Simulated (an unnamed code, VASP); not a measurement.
**WS2 in two plane-wave programs**

Aim: how closely do two programs agree when they are given the same cell, functional and k mesh? The structure shown is the end of the VASP relaxation below.

Program: the unnamed code. Level of theory: plane waves, with VASP 6.6.1 beside it; single point at PBE with D3(BJ) and band structure at PBE with D3(BJ). Results are calculated unless marked as measured.

### Step 1. Set-up

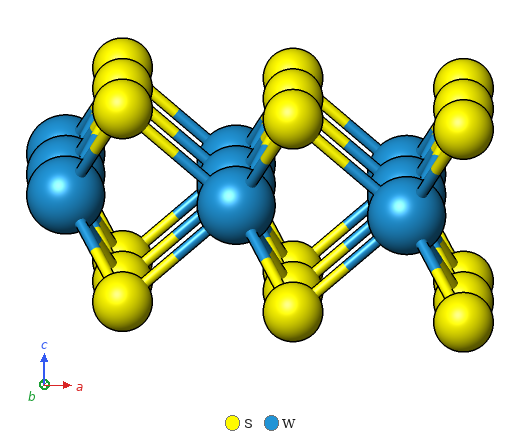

The starting structure, seen nearly edge on (sulfur yellow, tungsten blue). 3×3×1 cells are drawn.

The cell holds 3 atoms: 2 S and 1 W. Its edges and angles: a = 3.180 Å, b = 3.180 Å, c = 18.125 Å, α = 90.0°, β = 90.0°, γ = 120.0°. It derives from WS2 (Tungstenite). As first built, before any earlier steps moved the atoms: kind sheets cut from a layered crystal; sheets 1. Vacuum lies along c.

Structure file:

```cif
data_structure
_symmetry_space_group_name_H-M 'P 1'
_symmetry_Int_Tables_number 1
_cell_length_a 3.1800
_cell_length_b 3.1800
_cell_length_c 18.1250
_cell_angle_alpha 90.000
_cell_angle_beta 90.000
_cell_angle_gamma 120.000
_cell_volume 158.73
loop_
_atom_site_label
_atom_site_type_symbol
_atom_site_fract_x
_atom_site_fract_y
_atom_site_fract_z
_atom_site_occupancy
S1 S 0.66667 0.33333 0.58635 1
S2 S 0.66667 0.33333 0.41365 1
W3 W 0.33333 0.66667 0.50000 1
```

### Step 2. VASP: relaxation, PBE with D3(BJ)

This run makes the geometry at which the two programs are then compared.

Lines of VASP's logs that name or quote its potential files are left out.

The input, INCAR:

```
SYSTEM = WS2
PREC = Normal
ENCUT = 300
EDIFF = 1E-05
NELM = 120
ISMEAR = 0
SIGMA = 0.05
LREAL = .FALSE.
ALGO = Fast
GGA = PE
IVDW = 12
NBANDS = 15
LASPH = .TRUE.
LORBIT = 11
LWAVE = .FALSE.
LCHARG = .FALSE.
KPAR = 2
IBRION = 2
NSW = 40
ISIF = 2
EDIFFG = -0.03
POTIM = 0.4
MAXMIX = 40
IDIPOL = 3
LDIPOL = .TRUE.
DIPOL = 0.5 0.5 0.5
```

The input, POSCAR:

```
WS2
1.0
    3.1800000000      0.0000000000      0.0000000000
   -1.5900000000      2.7539607840      0.0000000000
    0.0000000000      0.0000000000     18.1250000000
S W
2 1
Direct
    0.6666666670      0.3333333330      0.5862068970
    0.6666666670      0.3333333330      0.4137931030
    0.3333333330      0.6666666670      0.5000000000
```

The input, KPOINTS:

```
Automatic mesh
0
Gamma
9 9 1
0 0 0
```

PAW data sets: S and W (PBE family, release 64).

Launch:

```bash
mpirun -np 2 vasp_std
```

Numbers of over 12 decimals in the logs are rounded to 6 here.

The program printed:

```text
[banner, memory and clock lines left out]
running    2 mpi-ranks, on    1 nodes
 distrk:  each k-point on    1 cores,    2 groups
 distr:  one band on    1 cores,    1 groups

 POSCAR found type information on POSCAR S W
 POSCAR found :  2 types and       3 ions
 LDA part: xc-table for (Slater+PW92), standard interpolation
 POSCAR, INCAR and KPOINTS ok, starting setup
 FFT: planning ... GRIDC
 FFT: planning ... GRID_SOFT
 FFT: planning ... GRID
 WAVECAR not read
 entering main loop
       N       E                     dE             d eps       ncg     rms          rms(c)
DAV:   1     0.990258500525E+02    0.99026E+02   -0.49503E+03   360   0.595E+02
DAV:   2    -0.151010607396E+02   -0.11413E+03   -0.10701E+03   558   0.159E+02
DAV:   3    -0.249967598246E+02   -0.98957E+01   -0.98063E+01   508   0.563E+01
DAV:   4    -0.251711233601E+02   -0.17436E+00   -0.17382E+00   467   0.888E+00
DAV:   5    -0.251749139020E+02   -0.37905E-02   -0.37901E-02   514   0.123E+00    0.296E+01
RMM:   6    -0.238740929545E+02    0.13008E+01   -0.30114E+00   360   0.899E+00    0.121E+01
RMM:   7    -0.237047250307E+02    0.16937E+00   -0.81976E-01   360   0.569E+00    0.701E+00
RMM:   8    -0.237154435416E+02   -0.10719E-01   -0.40834E-01   360   0.369E+00    0.173E+00
RMM:   9    -0.237042097291E+02    0.11234E-01   -0.59028E-02   362   0.213E+00    0.125E+00
RMM:  10    -0.237032300377E+02    0.97969E-03   -0.14109E-02   360   0.694E-01    0.107E+00
RMM:  11    -0.237033449547E+02   -0.11492E-03   -0.28023E-03   368   0.340E-01    0.420E-01
RMM:  12    -0.237033527236E+02   -0.77689E-05   -0.66360E-04   367   0.156E-01    0.333E-01
RMM:  13    -0.237033492392E+02    0.34844E-05   -0.23100E-04   362   0.914E-02    0.113E-01
RMM:  14    -0.237034432790E+02   -0.94040E-04   -0.76722E-05   348   0.547E-02    0.368E-02
RMM:  15    -0.237035214057E+02   -0.78127E-04   -0.56341E-05   318   0.412E-02    0.538E-02
RMM:  16    -0.237035304379E+02   -0.90322E-05   -0.97198E-06   261   0.185E-02
   1 F= -.24625233E+02 E0= -.24625233E+02  d E =-.246252E+02
 curvature:   0.00 expect dE= 0.000E+00 dE for cont linesearch  0.000E+00
 trial: gam= 0.00000 g(F)=  0.360E-03 g(S)=  0.000E+00 ort = 0.000E+00 (trialstep = 0.100E+01)
 search vector abs. value=  0.360E-03
 bond charge predicted
       N       E                     dE             d eps       ncg     rms          rms(c)
DAV:   1    -0.237042507086E+02   -0.72930E-03   -0.14431E-02   493   0.654E-01    0.114E-01
RMM:   2    -0.237042824447E+02   -0.31736E-04   -0.55826E-04   359   0.179E-01    0.427E-02
RMM:   3    -0.237043001516E+02   -0.17707E-04   -0.82848E-05   325   0.637E-02    0.561E-02
RMM:   4    -0.237043154187E+02   -0.15267E-04   -0.48887E-05   333   0.432E-02    0.411E-02
RMM:   5    -0.237043344609E+02   -0.19042E-04   -0.11086E-05   230   0.228E-02    0.113E-02
RMM:   6    -0.237043379225E+02   -0.34616E-05   -0.61917E-06   216   0.152E-02
   2 F= -.24625518E+02 E0= -.24625518E+02  d E =-.285588E-03
 trial-energy change:   -0.000286  1 .order   -0.000207   -0.000360   -0.000054
 step:   1.0671(harm=  1.1770)  dis= 0.00281  next Energy=   -24.625520 (dE=-0.287E-03)
 reached required accuracy - stopping structural energy minimisation
```

From OUTCAR (step 2):

```text
ion  position               nearest neighbor table
   1  0.667  0.333  0.586-   3 2.41   3 2.41   3 2.41
   2  0.667  0.333  0.414-   3 2.41   3 2.41   3 2.41
   3  0.333  0.667  0.500-   1 2.41   2 2.41   1 2.41   2 2.41   1 2.41   2 2.41

  LATTYP: Found a hexagonal cell.
 ALAT       =     3.1800000000
 C/A-ratio  =     5.6996855346

 Subroutine GETGRP returns: Found 12 space group operations
 (whereof 12 operations were pure point group operations)

The static configuration has the point symmetry D_3h.

 Found     12 irreducible k-points:

   k-points           NKPTS =     12   k-points in BZ     NKDIM =     12   number of bands    NBANDS=     15

   dimension x,y,z NGX =    14 NGY =   14 NGZ =   80
   dimension x,y,z NGXF=    28 NGYF=   28 NGZF=  160

   ENCUT  =  300.0 eV  22.05 Ry    4.70 a.u.   4.49  4.49 25.60*2*pi/ulx,y,z

   NELECT =      18.0000    total number of electrons

 k-points in reciprocal lattice and weights: Automatic mesh
   0.00000000  0.00000000  0.00000000       0.012
   0.11111111 -0.00000000  0.00000000       0.074
   0.22222222  0.00000000  0.00000000       0.074
   0.33333333 -0.00000000  0.00000000       0.074
   0.44444444  0.00000000  0.00000000       0.074
   0.11111111  0.11111111  0.00000000       0.074
   0.22222222  0.11111111  0.00000000       0.148
   0.33333333  0.11111111  0.00000000       0.148
   0.44444444  0.11111111  0.00000000       0.074
   0.22222222  0.22222222  0.00000000       0.074
   0.33333333  0.22222222  0.00000000       0.148
   0.33333333  0.33333333  0.00000000       0.025

 Edisp (eV)   -0.92170

 dipolmoment           0.000000      0.000000     -0.000000 electrons x Angstroem

 average (electrostatic) potential at core
       1 -93.3205       2 -93.3205       3 -47.6069

 E-fermi :  -1.6338

 k-point     1 :       0.0000    0.0000    0.0000
  band No.  band energies     occupation
    ...
      5      -4.7252      2.00000
      6      -3.9526      2.00000
      7      -3.4813      2.00000
      8      -3.4813      2.00000
      9      -1.9089      2.00000
     10       1.0403      0.00000
     11       1.0403      0.00000
     12       1.1999      0.00000
     13       1.1999      0.00000
     14       3.1443      0.00000
    ...

 k-point     2 :       0.1111   -0.0000    0.0000
  band No.  band energies     occupation
    ...
      5      -4.5714      2.00000
      6      -4.5282      2.00000
      7      -3.7847      2.00000
      8      -3.2250      2.00000
      9      -2.0257      2.00000
     10       0.7679      0.00000
     11       0.9086      0.00000
     12       1.0269      0.00000
     13       1.3981      0.00000
     14       3.5549      0.00000
    ...

 k-point     3 :       0.2222    0.0000    0.0000
  band No.  band energies     occupation
    ...
      5      -5.4773      2.00000
      6      -4.3947      2.00000
      7      -4.0234      2.00000
      8      -3.4067      2.00000
      9      -2.5506      2.00000
     10       0.4411      0.00000
     11       0.7375      0.00000
     12       1.1644      0.00000
     13       2.0885      0.00000
     14       4.2608      0.00000
    ...

 Edisp (eV)   -0.92118

  Total      -0.98061    -0.98061    -0.17763     0.00000     0.00000     0.00000
  in kB      -9.89791    -9.89791    -1.79297     0.00000     0.00000     0.00000
  external pressure =       -7.20 kB  Pullay stress =        0.00 kB

  energy-cutoff  :      300.00
  volume of cell :      158.73
      direct lattice vectors                 reciprocal lattice vectors
     3.180000000  0.000000000  0.000000000     0.314465409  0.181556688  0.000000000
    -1.590000000  2.753960784  0.000000000     0.000000000  0.363113377  0.000000000
     0.000000000  0.000000000 18.125000000     0.000000000  0.000000000  0.055172414

 POSITION                                       TOTAL-FORCE (eV/Angst)
 -----------------------------------------------------------------------------------
      1.59000      0.91799     10.62764         0.000000     -0.000000      0.010277
      1.59000      0.91799      7.49736        -0.000000      0.000000     -0.010277
     -0.00000      1.83597      9.06250         0.000000      0.000000      0.000000
 -----------------------------------------------------------------------------------
    total drift:                               -0.000006      0.000004     -0.000000

  FREE ENERGIE OF THE ION-ELECTRON SYSTEM (eV)
  ---------------------------------------------------
  free  energy   TOTEN  =       -24.6255183511 eV

  energy  without entropy=      -24.6255183511  energy(sigma->0) =      -24.62551835

 reached required accuracy - stopping structural energy minimisation

 vacuum level on the upper side and lower side of the slab         3.583         3.583

 total charge
# of ion       s       p       d       tot
------------------------------------------
    1        1.359   2.365   0.000   3.723
    2        1.359   2.365   0.000   3.723
    3        0.563   0.707   4.302   5.573
--------------------------------------------------
tot          3.280   5.437   4.302  13.020

[... 3 further parts left out ...]
```

### Step 3. The unnamed code: single point, PBE with D3(BJ)

The unnamed code runs on its default PAW (the set named soft_2) files.

The same cell, functional, mesh and smearing now go to the unnamed code, which takes its cutoff from its data sets.

The input, input.yaml:

```yaml
crystal:
  lattice:
    - [3.18, 0.0, 0.0]
    - [-1.59, 2.75396078, 0.0]
    - [0.0, 0.0, 18.125]
  atoms:
    - { symbol: S, position: [0.66666667, 0.33333333, 0.58635239] }
    - { symbol: S, position: [0.66666667, 0.33333333, 0.41364761] }
    - { symbol: W, position: [0.33333333, 0.66666667, 0.5] }
hamiltonian:
  xc: pbe
  pseudopotentials: { kind: paw }
  dispersion: d3bj
kpoints:
  mp_grid: { grid: [9, 9, 1] }
scf:
  occupations: { method: gaussian, width: 0.05 }
  n_extra_bands: 4
efield:
  axis: 3
  dipole_correction: true
  ramp_width: 0.04
output:
  forces: true
  eigenvalues: true
```

Launch:

```bash
dft run input.yaml --threads 2 --pin off --max-ram 4608MiB --backend cpu --events-out ev --progress --plain --runs-dir out
```

The program printed:

```text
scf.n_extra_bands = 4 over 13 filled bands (N_el = 26.0): the run solves 17 bands
Engine: dft, aarch64-unknown-linux-gnu
Pseudopotentials: kind: paw
Pseudopotential: S, paw, valence charge 6, recommended cutoff 420 eV (normal), S.paw
Pseudopotential: W, paw, valence charge 14, recommended cutoff 420 eV (normal), W.paw
Functional definition: PBE
  parameter kappa = 0.804
  parameter beta = 0.066725
  exchange = pbe_x(kappa = kappa, mu = beta*pi^2/3)
  correlation = pbe_c(beta = beta)
Crystal: 3 atoms, lattice volume = 158.731 Å³
Basis set: ecut = 420 eV, 3085 PW (Γ), exchange–correlation on 48×48×250 points (8 copies of the dense FFT grid, shifted against one another)
Bands: 17, of which v1, the nominal top of the filled ones, is band 13 counted from 1 (12 counted from 0)
Symmetry: 6 space group operations
k-points: 12 of 81 (time reversal used)
Non-local potential: S, projectors of the file, l = 0: 2, l = 1: 2, l = 2: 2
Non-local potential: W, projectors of the file, l = 0: 3, l = 1: 2, l = 2: 2, l = 3: 1
PAW form: soft (Blöchl's): semilocal exchange-correlation on the pseudo side does not see the compensation charge
PAW one-centre angular grid: S, 110 points (default); XC on 64 Gauss nodes
PAW one-centre angular grid: W, 590 points (default); XC on 64 Gauss nodes
Initial density: superposition of atomic densities (neutral atoms: chi_scale 0, normalization atom), corrected by the library's trained network
Initial wavefunctions: pseudopotential atomic-orbital guess
Functional: x = pbe(κ = 0.804, μ = 0.219515), c = pbe(β = 0.066725)
SCF iter   1: F=—  HF=-12192.351379 eV  |F-HF|=—  |Δ(HF+E_count)|=         —  Δρ=3.34e-3  dr2=2.22e-2  ethr=1.77e-3  p=-0.000 e·Å  D=-2.73e-14 V/Å  ΔV_dip=0.00 eV  dr2_dipole=7.15e-9  V_vac-E_F(+/−)=5.13/5.13 eV  ⟨swp⟩=9.2  Hψ=1428  notcnv=0
efield: sawtooth ramp at fractional position 0.9800 (placed from the atoms, in the widest stretch of the axis that holds none; the zero of the levels goes with the place), width 0.0400; the density the first Hamiltonian is built on has a dipole p = -0.000 e·Å; the dipole correction subtracts the counter field D = -2.73e-14 V/Å, which shifts the + side's vacuum level by +0.00 eV against the − side's; the planar-averaged density in the ramp window peaks in size at 5.1e-5 e/Å³
preconditioner: auto → none  [insulator: Δε(μ)=1.800 eV  Ē_g=8.707 eV  σ=0.050 eV  W_gap=1.00  n_scr=10 (ndim 8)  ℏωp=12.5 eV  f_vac=0.632  D(μ)=0.00/eV (n_scr^D=0)  ε∞_Penn≈3.1]
SCF iter   2: F=—  HF=-12192.363391 eV  |F-HF|=—  |Δ(HF+E_count)|=   1.20e-2  Δρ=3.53e-3  dr2=6.54e-2  ethr=8.52e-5  p=0.000 e·Å  D=6.38e-5 V/Å  ΔV_dip=-0.00 eV  dr2_dipole=2.12e-7  V_vac-E_F(+/−)=4.68/4.68 eV  ⟨swp⟩=3.9  Hψ=599  notcnv=0
SCF iter   3: F=—  HF=-12192.354353 eV  |F-HF|=—  |Δ(HF+E_count)|=   9.04e-3  Δρ=1.26e-3  dr2=1.79e-3  ethr=8.52e-5  p=-0.000 e·Å  D=-7.06e-5 V/Å  ΔV_dip=0.00 eV  dr2_dipole=2.27e-7  V_vac-E_F(+/−)=4.92/4.91 eV  ⟨swp⟩=2.6  Hψ=342  notcnv=0
SCF iter   4: F=—  HF=-12192.356170 eV  |F-HF|=—  |Δ(HF+E_count)|=   1.82e-3  Δρ=2.17e-4  dr2=5.94e-5  ethr=6.87e-6  p=0.000 e·Å  D=5.27e-4 V/Å  ΔV_dip=-0.01 eV  dr2_dipole=1.27e-5  V_vac-E_F(+/−)=4.82/4.83 eV  ⟨swp⟩=2.0  Hψ=288  notcnv=0
SCF iter   5: F=—  HF=-12192.356236 eV  |F-HF|=—  |Δ(HF+E_count)|=   6.62e-5  Δρ=2.59e-4  dr2=1.14e-3  ethr=2.28e-7  p=-0.002 e·Å  D=-2.73e-3 V/Å  ΔV_dip=0.05 eV  dr2_dipole=3.50e-4  V_vac-E_F(+/−)=4.84/4.79 eV  ⟨swp⟩=3.5  Hψ=447  notcnv=0
SCF iter   6: F=—  HF=-12192.356099 eV  |F-HF|=—  |Δ(HF+E_count)|=   1.37e-4  Δρ=2.17e-5  dr2=2.53e-6  ethr=2.28e-7  p=-0.000 e·Å  D=-1.09e-4 V/Å  ΔV_dip=0.00 eV  dr2_dipole=5.07e-7  V_vac-E_F(+/−)=4.81/4.81 eV  ⟨swp⟩=2.8  Hψ=321  notcnv=0
SCF iter   7: F=-12192.356099 eV  HF=-12192.356099 eV  |F-HF|=8.22e-8  |Δ(HF+E_count)|=   2.09e-7  Δρ=7.11e-6  dr2=5.87e-8  ethr=3.85e-10  p=-0.000 e·Å  D=-5.76e-6 V/Å  ΔV_dip=0.00 eV  dr2_dipole=7.65e-10  V_vac-E_F(+/−)=4.81/4.81 eV  ⟨swp⟩=7.7  Hψ=1403  notcnv=0
SCF 1 converged in 7 iterations: F = -12192.356099 eV  dr2 = 5.87e-8
  greatest PAW one-centre occupation: 1.000 electrons in one spin orbital (limit 2), on the W atom at site 2 (counted from 0), in its partial waves of l = 0
SCF converged after 7 iterations
Free energy (F): -12192.356099 eV
Harris-Foulkes:  -12192.356099 eV  (|F-HF|=8.22e-8)
Internal energy: -12192.356099 eV  (E = F + TS)
E sigma→0 (E₀):  -12192.356099 eV
Fermi energy:    0.824394 eV
Dipole field:    D = 0.000036 V/Å  (p = 0.000032 e·Å, saw-weighted, corrected)
Work function:   Φ+ = 4.8128 eV   Φ− = 4.8135 eV
Levels:          The Fermi level and band energies are counted from a zero that moves with the ramp; work functions are not
--- Per-component energies (eV) ---
  E_band       = -476.109066
  E_kinetic    = 665.782032
  E_local      = -13705.173002  (includes V_loc(G=0)·N_el)
  E_nonlocal   = 57.278959
  E_hartree    = 6527.877641
  E_xc         = -461.911340
  E_vxc        = -414.679184  (∫ρ·V_xc dr)
  E_paw        = -9763.106755  (= ΣΔE_a)
  E_vpaw       = -135.069313  (= ΣTr[D̂ρ^β])
  E_aug_tail   = -0.000060  (compensation charges beyond the density's cutoff)
  E_efield     = 0.000000  (sawtooth field / dipole correction)
  E_vefield    = 0.000000  (∫n·V_field dr)
  E_ewald      = 4487.817711
  E_disp       = -0.921284  (pairwise vdW)
  E_smearing   = -0.000000  (= −TS)
  E_closure    = 0.000000  (closes the sum)
  Σ components = -12192.356099   (vs F -12192.356099, Δ=0.00e0)
--- Forces (eV/Å), atoms counted from 1 ---
  atom   1  S      0.00000000     0.00000000     0.07240480
  atom   2  S     -0.00000000     0.00000000    -0.07241064
  atom   3  W      0.00000000     0.00000000    -0.00003494
  max |Σ_I F_I| component: 4.08e-5 eV/Å
--- Band table (eV; the first three rows and the last of 12) ---
  k-point 0: bands = [... 9 lower, -2.1817, -1.7146, -1.7146, -0.1139, 2.8146, 2.8146, 2.9798, 2.9798]
  k-point 1: bands = [... 9 lower, -2.7588, -2.0181, -1.4514, -0.2308, 2.5473, 2.6853, 2.8076, 3.1767]
  k-point 2: bands = [... 9 lower, -2.6283, -2.2546, -1.6255, -0.7613, 2.2234, 2.5232, 2.9415, 3.8770]
  k-point 11: bands = [... 9 lower, -3.9718, -3.3202, -2.4421, -0.0856, 1.7344, 3.2830, 3.9771, 5.4757]
```

It took 2.5 s on 2 threads of Arm Neoverse V2, shared host; peak memory 0.35 GiB.

The column dr2 measures how far the density is from self-consistency, as an energy; F and HF (Harris–Foulkes) agree once it is small.

### Step 4. Comparison

Known differences besides the PAW data sets themselves: the data sets hold 26 valence electrons in the unnamed code (default PAW (the set named soft_2) files) and 18 in VASP; the cutoff is 420 eV in the unnamed code and 300 eV in VASP (PREC = Normal). Total energies have different zeros and are not compared.

Both answers:

```csv
quantity,unnamed code,VASP,difference
gap on the k mesh (eV),1.820,1.812,+0.008
```

At this near-relaxed geometry the largest component of a force difference is 62 meV/Å.

### Step 5. Further runs

The difference is large enough to ask for its cause, so further runs change the set-up of one program at a time, as the table lists.

```csv
run,r.m.s. force difference (meV/Å)
as above,29
The unnamed code's larger PAW set (cutoff 880 eV),33
norm-conserving potentials (cutoff 1007 eV),32
```

Wall times of the further runs, in the table's order: the unnamed code 12 s and the unnamed code 11 s, on 2 threads of Arm Neoverse V2, shared host.

[end of part 1 of 2]

[Lines on the potential files, build, host, timing and source positions are cut from VASP's logs without a mark.]

[Logs are printed without paths, hosts, clocks, repeated set-up lines and the standing remarks that a program may print on its own settings, such as how far it seeks lower states.]

[Hosts, paths, dates, database ids (printed as entryN), source tags and the programs' standing remarks are cut or masked in the printed files.]
